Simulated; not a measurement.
# MgSe (Fm-3m): converging a phonon calculation, part 3 of 3

Aim: how dense must the meshes and how high the cutoff be for the phonons of MgSe (Fm-3m)?

DFT PBE, scalar-relativistic, plane waves, PAW.

So far, highest frequency on the path or at a solved wavevector (cm⁻¹): 320 in steps 3, 4, 6 and 11. The relaxed cell has a = 5.508 Å (conventional setting).

The database entry behind the starting cell differs from later determinations by our own check (0.1 to 0.3 % short, probably kX units), so it need not match the best structure at ambient conditions.

## Step 13: Comparing the runs

Times are for 4 threads of Arm Neoverse V2, shared host. The runs compared:

```csv
no.,k-mesh,lowest mode on the q mesh (acoustic modes at Γ apart) (cm⁻¹),highest frequency on the path or at a solved wavevector (cm⁻¹),time,memory (GiB)
1,8×8×8,77.63,320.2,21 s,0.64
2,12×12×12,77.72,320.2,55 s,1.3
3,18×18×18,77.72,320.2,2.7 min,2.5
```

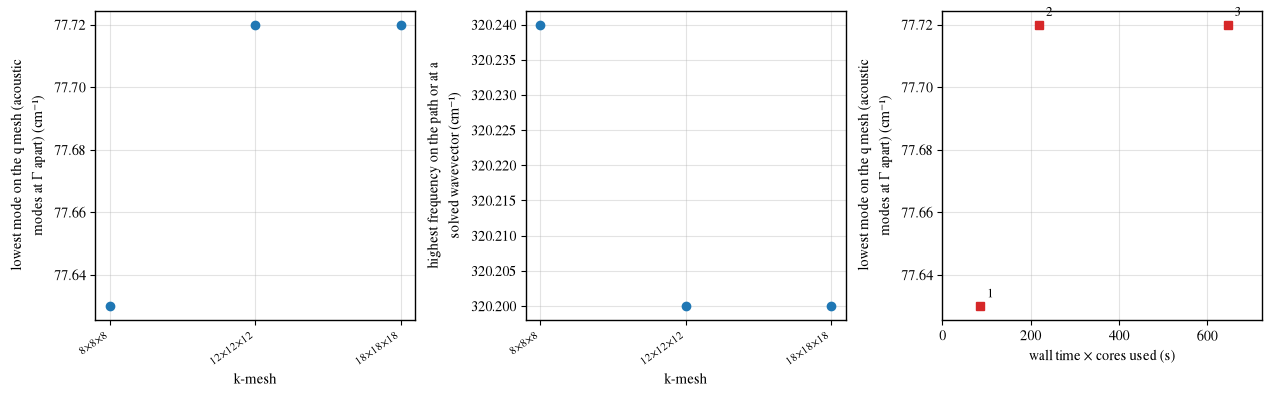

The series as plots; the last panel sets the first result against cost, with the runs numbered as in the table.

The runs together. Phonon density of states against wavenumber; read off at these points; values in 1/cm⁻¹/cell:

| wavenumber (cm⁻¹) | 8×8×8 | 12×12×12 = 18×18×18 |
| --- | --- | --- |
| 2 | 1.0e-5 | 1.0e-5 |
| 22 | 5.8e-4 | 5.8e-4 |
| 42 | 0.00269 | 0.00268 |
| 58 | 0.00647 | 0.00645 |
| 78 | 0.0316 | 0.0310 |
| 92 | 0.0748 | 0.0751 |
| 98 | 0.0454 | 0.0458 |
| 118 | 0.0138 | 0.0137 |
| 132 | 0.0218 | 0.0218 |
| 142 | 0.0343 | 0.0344 |
| 152 | 0.0164 | 0.0164 |
| 172 | 0.0398 | 0.0396 |
| 178 | 0.0482 | 0.0482 |
| 192 | 0.0378 | 0.0376 |
| 208 | 0.0351 | 0.0350 |
| 228 | 0.00733 | 0.00734 |
| 248 | 0.00807 | 0.00807 |
| 268 | 0.00946 | 0.00947 |
| 282 | 0.0113 | 0.0113 |
| 298 | 0.0153 | 0.0153 |
| 302 | 0.00985 | 0.00985 |
| 322 | 0 | 0 |

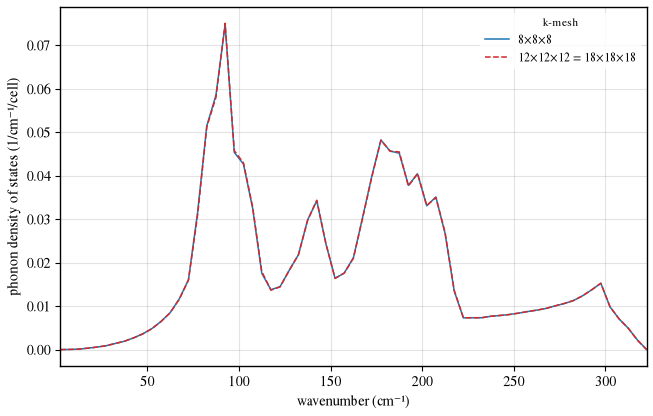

Phonon density of states, plotted against wavenumber.

The runs together, line C_V. Table of C_V, 8×8×8 = 12×12×12 = 18×18×18 by temperature:

| temperature (K) | C_V, 8×8×8 = 12×12×12 = 18×18×18 (J/mol-atom/K) |
| --- | --- |
| 0 | 0 |
| 50 | 7.65 |
| 100 | 16.4 |
| 150 | 20.3 |
| 200 | 22.1 |
| 250 | 23.1 |
| 300 | 23.6 |
| 350 | 24.0 |
| 400 | 24.2 |
| 450 | 24.3 |
| 500 | 24.4 |
| 550 | 24.5 |
| 600 | 24.6 |
| 650 | 24.6 |
| 700 | 24.7 |
| 750 | 24.7 |
| 800 | 24.7 |
| 850 | 24.8 |
| 900 | 24.8 |
| 950 | 24.8 |
| 1000 | 24.8 |

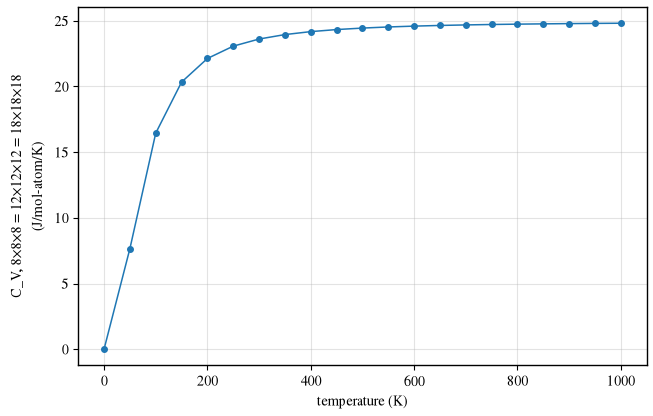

C_V, 8×8×8 = 12×12×12 = 18×18×18, plotted against temperature.

## Step 14: Another cutoff, cutoff 170 eV, q mesh 2×2×2

The cutoff is set to 170 eV on a small fixed q mesh.

Contents of input.yaml:

```yaml
crystal:
  lattice:
    - [0.0, 2.754070968, 2.754070968]
    - [2.754070968, 0.0, 2.754070968]
    - [2.754070968, 2.754070968, 0.0]
  atoms:
    - { symbol: Mg, position: [0.0, 0.0, 0.0] }
    - { symbol: Se, position: [0.5, 0.5, 0.5] }
kpoints:
  mp_grid: { grid: [12, 12, 12] }
hamiltonian:
  xc: pbe
scf:
  occupations: { method: fixed }
output:
  eigenvalues: true
phonons:
  method: dfpt
  qmesh: [2, 2, 2]
  temperatures: { t_max: 1000, t_step: 50 }
  qpath:
    path:
      - [[0.0, 0.0, 0.0], [0.5, 0.0, 0.5], [0.625, 0.25, 0.625]]
      - [[0.375, 0.375, 0.75], [0.0, 0.0, 0.0], [0.5, 0.5, 0.5], [0.5, 0.25, 0.75], [0.5, 0.0, 0.5]]
    npoints: 10
basis:
  ecutwfc: 170
```

On the command line:

```bash
> dft run input.yaml --threads 4 --pin off --max-ram 7168MiB --backend cpu --events-out ev --progress --plain --runs-dir out
```

Numbers of over 12 decimals in the logs are rounded to 6 here.

The log of the run:

```text
Warning: basis.ecutwfc = 170 eV is below the records' recommended 420 eV, and the density's cutoff is lower with it unless basis.ecutrho_ratio is high enough to keep the records' density cutoff: compare with a run at a higher cutoff
[...]
Crystal: 2 atoms, lattice volume = 41.779 Å³
Basis set: ecut = 170 eV, 181 PW (Γ), exchange–correlation on 36×36×36 points (8 copies of the dense FFT grid, shifted against one another)
Bands: 17, of which v1, the nominal top of the filled ones, is band 13 counted from 1 (12 counted from 0)
Symmetry: 48 space group operations
k-points: 72 of 1728
[...]
SCF iter   1: F=—  HF=-7383.282632 eV  |F-HF|=—  |Δ(HF+E_count)|=         —  Δρ=4.69e-2  dr2=2.72e-1  ethr=1.77e-3  ⟨swp⟩=3.0  Hψ=4833  notcnv=0  defer=134
[...]
SCF iter   8: F=-7381.143720 eV  HF=-7381.143720 eV  |F-HF|=9.09e-13  |Δ(HF+E_count)|=  1.60e-10  Δρ=6.37e-8  dr2=1.10e-12  ethr=1.00e-12  ⟨swp⟩=3.4  Hψ=5607  notcnv=0
SCF 1 converged in 8 iterations: F = -7381.143720 eV  dr2 = 1.10e-12
[...]
k-points: 163 of 1728 (irreducible under 8 space group operations, time reversal used)
[...]
SCF iter   2: F=-7381.143720 eV  HF=-7381.143720 eV  |F-HF|=9.09e-13  |Δ(HF+E_count)|=  7.00e-11  Δρ=3.88e-8  dr2=4.12e-13  ethr=1.00e-12  ⟨swp⟩=4.4  Hψ=8000  notcnv=0
SCF 2 converged in 2 iterations: F = -7381.143720 eV  dr2 = 4.12e-13
[...]
SCF converged after 8 iterations
Free energy (F): -7381.143720 eV
[...]
Internal energy: -7381.143720 eV  (E = F + TS)
E sigma→0 (E₀):  -7381.143720 eV
Fermi energy:    7.160534 eV
[...]
--- Band table (eV; the first three rows and the last of 72) ---
  k-point 0: bands = [... 9 lower, -5.7096, 7.1605, 7.1605, 7.1605, 9.4524, 15.0720, 15.0720, 15.0720]
  k-point 1: bands = [... 9 lower, -5.6575, 6.5229, 7.1186, 7.1186, 10.0048, 14.7792, 15.1833, 15.1833]
  k-point 2: bands = [... 9 lower, -5.5072, 5.3944, 7.0085, 7.0085, 10.8065, 14.5088, 15.1323, 15.1323]
  k-point 71: bands = [... 9 lower, -4.4215, 4.0653, 4.0653, 4.7825, 11.6679, 14.2368, 14.9362, 14.9362]
[...]
ASR residual: 3.843e-3 → 0.000e0 eV/Å²; symmetrization residual: 8.735e-6 eV/Å²
  ASR residual per site (eV/Å²): 3.84e-3 1.55e-3
  Γ frequencies (cm⁻¹): 0.00 0.00 0.00 297.29 297.29 297.29
  Unit cell's response to a homogeneous field, on a k mesh of 12×12×12: 1 representative field direction (Σ response iterations 7)
  ε∞ (high-frequency dielectric tensor):
        6.440307    -0.000000    -0.000000
        0.000000     6.440307    -0.000000
       -0.000000     0.000000     6.440307
  ε⁰ (static dielectric tensor): not given — the deck does not say what the cell's rigid motions are, and on a molecule in a box or a wire the rigid rotations would enter the sum over the modes at Γ. For a crystal or a slab, whose only rigid motions are the translations, set phonons.rigid_motions: translations.
  Born effective charges Z* (e; rows j = field, columns β = displacement):
    site 0:
         2.50203    0.00000   -0.00000
        -0.00000    2.50203    0.00000
         0.00000   -0.00000    2.50203
    site 1:
        -2.50203   -0.00000    0.00000
         0.00000   -2.50203   -0.00000
         0.00000    0.00000   -2.50203
  Z* charge neutrality: 2.498e-4 e pre-enforcement
  k-mesh period / interband length: 46.7 Å / 2.97 Å = 15.75 at k = (0.0000, 0.0000, 0.0000), direct gap 2.292 eV — 14 or more, which is no proof of convergence
  optical modes at Γ without the LO–TO term, one row a degenerate level:
      ω (cm⁻¹)  modes    IR ((D/Å)²/amu)
        297.29      3            23.3133
  optical modes at Γ + LO–TO along q̂ = [1.0000, 0.0000, 0.0000]:
      ω (cm⁻¹)  modes    IR ((D/Å)²/amu)
        297.29      2            15.5422
        387.28      1             7.7711
  optical modes at Γ + LO–TO along q̂ = [0.0000, 1.0000, 0.0000]:
      ω (cm⁻¹)  modes    IR ((D/Å)²/amu)
        297.29      2            15.5422
        387.28      1             7.7711
  optical modes at Γ + LO–TO along q̂ = [0.0000, 0.0000, 1.0000]:
      ω (cm⁻¹)  modes    IR ((D/Å)²/amu)
        297.29      2            15.5422
        387.28      1             7.7711
--- Phonons (arbitrary-q DFPT): 3 irreducible q on the 2×2×2 mesh ---
[...]
interpolated dispersion: 63 rows × 6 modes
[...]
```

The job ended after 21 s (4 threads of Arm Neoverse V2, shared host; peak memory 0.74 GiB).

The run finished; it serves as a test, and its numbers are not taken as the result.

## Step 15: Another cutoff, cutoff 230 eV, q mesh 2×2×2

The cutoff is set to 230 eV on a small fixed q mesh.

input.yaml, as its differences from that of step 14:

```diff
@@ -26,2 +26,2 @@
 basis:
-  ecutwfc: 170
+  ecutwfc: 230
```

The log of the run:

```text
[...]
Crystal: 2 atoms, lattice volume = 41.779 Å³
Basis set: ecut = 230 eV, 331 PW (Γ), exchange–correlation on 40×40×40 points (8 copies of the dense FFT grid, shifted against one another)
Bands: 17, of which v1, the nominal top of the filled ones, is band 13 counted from 1 (12 counted from 0)
Symmetry: 48 space group operations
k-points: 72 of 1728
[...]
SCF iter   1: F=—  HF=-7394.095738 eV  |F-HF|=—  |Δ(HF+E_count)|=         —  Δρ=7.83e-3  dr2=5.81e-3  ethr=1.77e-3  ⟨swp⟩=3.7  Hψ=5345  notcnv=0  defer=105
[...]
SCF iter   8: F=-7393.942599 eV  HF=-7393.942599 eV  |F-HF|=0.00e0  |Δ(HF+E_count)|=  2.91e-11  Δρ=3.62e-8  dr2=2.13e-13  ethr=1.00e-12  ⟨swp⟩=6.0  Hψ=5562  notcnv=0
SCF 1 converged in 8 iterations: F = -7393.942599 eV  dr2 = 2.13e-13
[...]
k-points: 163 of 1728 (irreducible under 8 space group operations, time reversal used)
[...]
SCF iter   2: F=-7393.942599 eV  HF=-7393.942599 eV  |F-HF|=0.00e0  |Δ(HF+E_count)|=  9.09e-12  Δρ=1.75e-8  dr2=4.69e-14  ethr=1.00e-12  ⟨swp⟩=4.4  Hψ=7018  notcnv=0
SCF 2 converged in 2 iterations: F = -7393.942599 eV  dr2 = 4.69e-14
[...]
SCF converged after 8 iterations
Free energy (F): -7393.942599 eV
[...]
Internal energy: -7393.942599 eV  (E = F + TS)
E sigma→0 (E₀):  -7393.942599 eV
Fermi energy:    7.317868 eV
[...]
--- Band table (eV; the first three rows and the last of 72) ---
  k-point 0: bands = [... 9 lower, -5.4711, 7.3179, 7.3179, 7.3179, 9.7027, 14.8929, 14.8929, 14.8929]
  k-point 1: bands = [... 9 lower, -5.4148, 6.6828, 7.2746, 7.2746, 10.2549, 14.6503, 15.0182, 15.0182]
  k-point 2: bands = [... 9 lower, -5.2532, 5.5392, 7.1626, 7.1626, 11.0396, 14.5054, 15.0266, 15.0266]
  k-point 71: bands = [... 9 lower, -4.1086, 4.1617, 4.1617, 4.8836, 11.8045, 14.2734, 14.9343, 14.9343]
[...]
ASR residual: 2.972e-4 → 0.000e0 eV/Å²; symmetrization residual: 5.283e-7 eV/Å²
  ASR residual per site (eV/Å²): 2.97e-4 3.94e-5
  Γ frequencies (cm⁻¹): 0.00 0.00 0.00 183.89 183.89 183.89
[...]
ε∞ (high-frequency dielectric tensor):
        6.543948    -0.000000    -0.000000
        0.000000     6.543948    -0.000000
       -0.000000    -0.000000     6.543948
[...]
Born effective charges Z* (e; rows j = field, columns β = displacement):
    site 0:
         2.47729    0.00000   -0.00000
        -0.00000    2.47729   -0.00000
         0.00000    0.00000    2.47729
    site 1:
        -2.47729   -0.00000    0.00000
         0.00000   -2.47729    0.00000
         0.00000   -0.00000   -2.47729
  Z* charge neutrality: 6.929e-6 e pre-enforcement
[...]
optical modes at Γ without the LO–TO term, one row a degenerate level:
      ω (cm⁻¹)  modes    IR ((D/Å)²/amu)
        183.89      3            22.8546
  optical modes at Γ + LO–TO along q̂ = [1.0000, 0.0000, 0.0000]:
      ω (cm⁻¹)  modes    IR ((D/Å)²/amu)
        183.89      2            15.2364
        305.37      1             7.6182
  optical modes at Γ + LO–TO along q̂ = [0.0000, 1.0000, 0.0000]:
      ω (cm⁻¹)  modes    IR ((D/Å)²/amu)
        183.89      2            15.2364
        305.37      1             7.6182
  optical modes at Γ + LO–TO along q̂ = [0.0000, 0.0000, 1.0000]:
      ω (cm⁻¹)  modes    IR ((D/Å)²/amu)
        183.89      2            15.2364
        305.37      1             7.6182
--- Phonons (arbitrary-q DFPT): 3 irreducible q on the 2×2×2 mesh ---
[...]
interpolated dispersion: 63 rows × 6 modes
[...]
```

Wall time 22 s (4 threads); peak memory 0.69 GiB; 74 s of CPU time.

The run finished; it serves as a test, and its numbers are not taken as the result.

## Step 16: Another cutoff, cutoff 290 eV, q mesh 2×2×2

The cutoff is set to 290 eV on a small fixed q mesh.

input.yaml, as its differences from that of step 15:

```diff
@@ -26,2 +26,2 @@
 basis:
-  ecutwfc: 230
+  ecutwfc: 290
```

The log of the run:

```text
[...]
Crystal: 2 atoms, lattice volume = 41.779 Å³
Basis set: ecut = 290 eV, 459 PW (Γ), exchange–correlation on 48×48×48 points (8 copies of the dense FFT grid, shifted against one another)
Bands: 17, of which v1, the nominal top of the filled ones, is band 13 counted from 1 (12 counted from 0)
Symmetry: 48 space group operations
k-points: 72 of 1728
[...]
SCF iter   1: F=—  HF=-7395.287769 eV  |F-HF|=—  |Δ(HF+E_count)|=         —  Δρ=1.42e-3  dr2=2.55e-4  ethr=1.77e-3  ⟨swp⟩=4.2  Hψ=4935  notcnv=0  defer=74
[...]
SCF iter   7: F=-7395.283889 eV  HF=-7395.283889 eV  |F-HF|=1.82e-12  |Δ(HF+E_count)|=  7.62e-10  Δρ=1.84e-7  dr2=6.31e-12  ethr=1.00e-12  ⟨swp⟩=4.8  Hψ=6676  notcnv=0
SCF 1 converged in 7 iterations: F = -7395.283889 eV  dr2 = 6.31e-12
[...]
k-points: 163 of 1728 (irreducible under 8 space group operations, time reversal used)
[...]
SCF iter   3: F=-7395.283889 eV  HF=-7395.283889 eV  |F-HF|=1.09e-11  |Δ(HF+E_count)|=  2.55e-11  Δρ=3.82e-7  dr2=2.91e-11  ethr=1.00e-12  ⟨swp⟩=1.0  Hψ=6200  notcnv=0
SCF 2 converged in 3 iterations: F = -7395.283889 eV  dr2 = 2.91e-11
[...]
SCF converged after 7 iterations
Free energy (F): -7395.283889 eV
[...]
Internal energy: -7395.283889 eV  (E = F + TS)
E sigma→0 (E₀):  -7395.283889 eV
Fermi energy:    7.360868 eV
[...]
--- Band table (eV; the first three rows and the last of 72) ---
  k-point 0: bands = [... 9 lower, -5.4160, 7.3609, 7.3609, 7.3609, 9.7610, 14.8118, 14.8118, 14.8118]
  k-point 1: bands = [... 9 lower, -5.3595, 6.7244, 7.3170, 7.3170, 10.3125, 14.5910, 14.9356, 14.9356]
  k-point 2: bands = [... 9 lower, -5.1971, 5.5759, 7.2036, 7.2036, 11.0888, 14.4713, 14.9543, 14.9543]
  k-point 71: bands = [... 9 lower, -4.0397, 4.1889, 4.1889, 4.9081, 11.8044, 14.2629, 14.9053, 14.9053]
[...]
ASR residual: 1.243e-4 → 0.000e0 eV/Å²; symmetrization residual: 9.349e-7 eV/Å²
  ASR residual per site (eV/Å²): 5.45e-5 1.24e-4
  Γ frequencies (cm⁻¹): 0.00 0.00 0.00 171.53 171.53 171.53
[...]
ε∞ (high-frequency dielectric tensor):
        6.600412    -0.000000     0.000000
        0.000000     6.600412    -0.000000
        0.000000     0.000000     6.600412
[...]
Born effective charges Z* (e; rows j = field, columns β = displacement):
    site 0:
         2.47959    0.00000   -0.00000
        -0.00000    2.47959    0.00000
         0.00000   -0.00000    2.47959
    site 1:
        -2.47959   -0.00000    0.00000
         0.00000   -2.47959   -0.00000
         0.00000    0.00000   -2.47959
  Z* charge neutrality: 2.046e-5 e pre-enforcement
[...]
optical modes at Γ without the LO–TO term, one row a degenerate level:
      ω (cm⁻¹)  modes    IR ((D/Å)²/amu)
        171.53      3            22.8971
  optical modes at Γ + LO–TO along q̂ = [1.0000, 0.0000, 0.0000]:
      ω (cm⁻¹)  modes    IR ((D/Å)²/amu)
        171.53      2            15.2647
        297.41      1             7.6324
  optical modes at Γ + LO–TO along q̂ = [0.0000, 1.0000, 0.0000]:
      ω (cm⁻¹)  modes    IR ((D/Å)²/amu)
        171.53      2            15.2647
        297.41      1             7.6324
  optical modes at Γ + LO–TO along q̂ = [0.0000, 0.0000, 1.0000]:
      ω (cm⁻¹)  modes    IR ((D/Å)²/amu)
        171.53      2            15.2647
        297.41      1             7.6324
--- Phonons (arbitrary-q DFPT): 3 irreducible q on the 2×2×2 mesh ---
[...]
interpolated dispersion: 63 rows × 6 modes
[...]
```

Elapsed: 25 s, on 4 threads; peak memory 0.83 GiB.

The run finished; it serves as a test, and its numbers are not taken as the result.

## Step 17: Another cutoff, cutoff 360 eV, q mesh 2×2×2

The cutoff is set to 360 eV on a small fixed q mesh.

input.yaml, as its differences from that of step 16:

```diff
@@ -26,2 +26,2 @@
 basis:
-  ecutwfc: 290
+  ecutwfc: 360
```

The log of the run:

```text
[...]
Crystal: 2 atoms, lattice volume = 41.779 Å³
Basis set: ecut = 360 eV, 645 PW (Γ), exchange–correlation on 50×50×50 points (8 copies of the dense FFT grid, shifted against one another)
Bands: 17, of which v1, the nominal top of the filled ones, is band 13 counted from 1 (12 counted from 0)
Symmetry: 48 space group operations
k-points: 72 of 1728
[...]
optical modes at Γ + LO–TO along q̂ = [0.0000, 1.0000, 0.0000]:
      ω (cm⁻¹)  modes    IR ((D/Å)²/amu)
        172.43      2            15.2995
        298.01      1             7.6497
  optical modes at Γ + LO–TO along q̂ = [0.0000, 0.0000, 1.0000]:
      ω (cm⁻¹)  modes    IR ((D/Å)²/amu)
        172.43      2            15.2995
        298.01      1             7.6497
--- Phonons (arbitrary-q DFPT): 3 irreducible q on the 2×2×2 mesh ---
[...]
interpolated dispersion: 63 rows × 6 modes
[...]
[key lines of the parts left out:]
SCF converged after 7 iterations
Free energy (F): -7395.363046 eV
Fermi energy:    7.365723 eV
```

Run time: 34 s. Hardware: 4 threads; peak memory 0.95 GiB; 2.2 min of CPU time.

Frequencies (cm⁻¹) solved at each irreducible wavevector; negative means imaginary. Frequencies by wavevector, by row:

| q in reciprocal lattice units | star | mode 1 | mode 2 | mode 3 | mode 4 | mode 5 | mode 6 |
| --- | --- | --- | --- | --- | --- | --- | --- |
| 0 0 0 | 1 | 0 | 0 | 0 | 172.4 | 172.4 | 172.4 |
| 0 0 -0.5 | 4 | 93.7 | 93.7 | 168.5 | 177.6 | 177.6 | 320.2 |
| 0 -0.5 -0.5 | 3 | 77.7 | 77.7 | 116.1 | 186.7 | 186.7 | 206.3 |

The highest optical mode at the zone centre (no LO-TO term) is 172.4 cm⁻¹, +0.1 cm⁻¹ against the base run.

## Step 18: Another cutoff, cutoff 550 eV, q mesh 2×2×2

The cutoff is set to 550 eV on a small fixed q mesh.

input.yaml, as its differences from that of step 17:

```diff
@@ -26,2 +26,2 @@
 basis:
-  ecutwfc: 360
+  ecutwfc: 550
```

The log of the run:

```text
[...]
Crystal: 2 atoms, lattice volume = 41.779 Å³
Basis set: ecut = 550 eV, 1243 PW (Γ), exchange–correlation on 60×60×60 points (8 copies of the dense FFT grid, shifted against one another)
Bands: 17, of which v1, the nominal top of the filled ones, is band 13 counted from 1 (12 counted from 0)
Symmetry: 48 space group operations
k-points: 72 of 1728
[...]
optical modes at Γ + LO–TO along q̂ = [0.0000, 1.0000, 0.0000]:
      ω (cm⁻¹)  modes    IR ((D/Å)²/amu)
        172.34      2            15.3020
        297.87      1             7.6510
  optical modes at Γ + LO–TO along q̂ = [0.0000, 0.0000, 1.0000]:
      ω (cm⁻¹)  modes    IR ((D/Å)²/amu)
        172.34      2            15.3020
        297.87      1             7.6510
--- Phonons (arbitrary-q DFPT): 3 irreducible q on the 2×2×2 mesh ---
[...]
interpolated dispersion: 63 rows × 6 modes
[...]
[key lines of the parts left out:]
SCF converged after 8 iterations
Free energy (F): -7395.364331 eV
Fermi energy:    7.365616 eV
```

The job ended after 74 s (4 threads; peak memory 1.3 GiB).

Frequencies (cm⁻¹) solved at each irreducible wavevector; negative means imaginary. Frequencies by wavevector, by row:

| q in reciprocal lattice units | star | mode 1 | mode 2 | mode 3 | mode 4 | mode 5 | mode 6 |
| --- | --- | --- | --- | --- | --- | --- | --- |
| 0 0 0 | 1 | 0 | 0 | 0 | 172.3 | 172.3 | 172.3 |
| 0 0 -0.5 | 4 | 93.7 | 93.7 | 168.4 | 177.5 | 177.5 | 320.2 |
| 0 -0.5 -0.5 | 3 | 77.7 | 77.7 | 116.1 | 186.6 | 186.6 | 206.2 |

The highest optical mode at the zone centre (no LO-TO term) is 172.3 cm⁻¹, -0.0 cm⁻¹ against the base run.

## Step 19: Summary of results

| Property | Result |
| --- | --- |
| mean frequency, q mesh 2×2×2 | 158 cm⁻¹ |
| mean frequency, q mesh 3×3×3 | 157 cm⁻¹ |
| mean frequency, q mesh 6×6×6 | 158 cm⁻¹ |
| highest optical mode at the zone centre (no LO-TO term), k-mesh 4×4×4 | 169 cm⁻¹ |
| highest optical mode at the zone centre (no LO-TO term), k-mesh 6×6×6 | 172 cm⁻¹ |
| highest optical mode at the zone centre (no LO-TO term), k-mesh 8×8×8 | 172 cm⁻¹ |
| highest optical mode at the zone centre (no LO-TO term), k-mesh 12×12×12 | 172 cm⁻¹ |
| highest optical mode at the zone centre (no LO-TO term), k-mesh 18×18×18 | 172 cm⁻¹ |
| highest optical mode at the zone centre (no LO-TO term), cutoff 170 eV | 297 cm⁻¹ |
| highest optical mode at the zone centre (no LO-TO term), cutoff 230 eV | 184 cm⁻¹ |
| highest optical mode at the zone centre (no LO-TO term), cutoff 290 eV | 172 cm⁻¹ |
| highest optical mode at the zone centre (no LO-TO term), cutoff 360 eV | 172 cm⁻¹ |
| highest optical mode at the zone centre (no LO-TO term), cutoff 550 eV | 172 cm⁻¹ |

In words: Over the whole q mesh series, coarse runs included, the mean frequency runs from 157.3 to 158.4 cm⁻¹; from 2×2×2 on it stays within 0.9 cm⁻¹ of the finest run (6×6×6), against a tolerance of 1.6. Over the whole k mesh series, coarse runs included, the lowest mode on the q mesh (acoustic modes at Γ apart) runs from 74.5 to 77.7 cm⁻¹; from 6×6×6 on all solved modes stay within 1.4 cm⁻¹ of the finest run (18×18×18), against a tolerance of 3.2. Over the whole cutoff series, coarse runs included, the lowest mode on the q mesh (acoustic modes at Γ apart) runs from 77.6 to 126.1 cm⁻¹; from 290 eV on all solved modes stay within 0.8 cm⁻¹ of the finest run (550 eV), against a tolerance of 3.2. All runs share the cell relaxed at the base settings, which is not exactly at rest under another k mesh or cutoff. These are harmonic frequencies at zero temperature: anharmonic shifts, linewidths and thermal expansion are left out.

[Logs are printed without paths, hosts, clocks, repeated set-up lines and the standing remarks that a program may print on its own settings, such as how far it seeks lower states.]

[Hosts, paths, dates, database ids (printed as entryN), source tags and the programs' standing remarks are cut or masked in the printed files.]
